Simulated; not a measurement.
# Relaxation around Pt on the Si site in Si₃N₄

Pt on the Si site in Si₃N₄, a crystal with space group P6₃/m: neutral, in a supercell of 126 atoms. The atoms were relaxed with PBEsol.

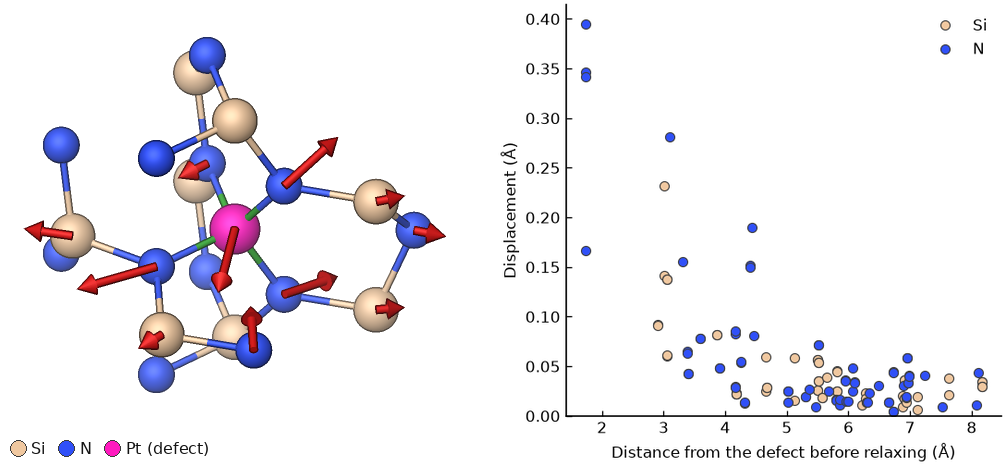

Left: the surroundings of the defect before relaxing, with arrows 4 times as long as the displacements. Right: how far each other atom moves.

The nearest neighbours of the Pt atom are four N. Their distance from it grows from 1.74 to 1.99 Å on average. They don't all do so alike: afterwards they lie between 1.87 and 2.06 Å away. Pt itself leaves the site's centre by 0.42 Å. The largest displacement of another atom is 0.39 Å; beyond 4.4 Å, half the shortest distance between a defect and its periodic image, no atom moves by more than 0.20 Å.

Cost of the run (relaxation of atoms, PBEsol, Si53PtN72, 126 atoms, k-mesh 1×1×1, cutoff 420 eV): 6.1 min of wall time on 4 threads of Arm Neoverse V1, shared host.
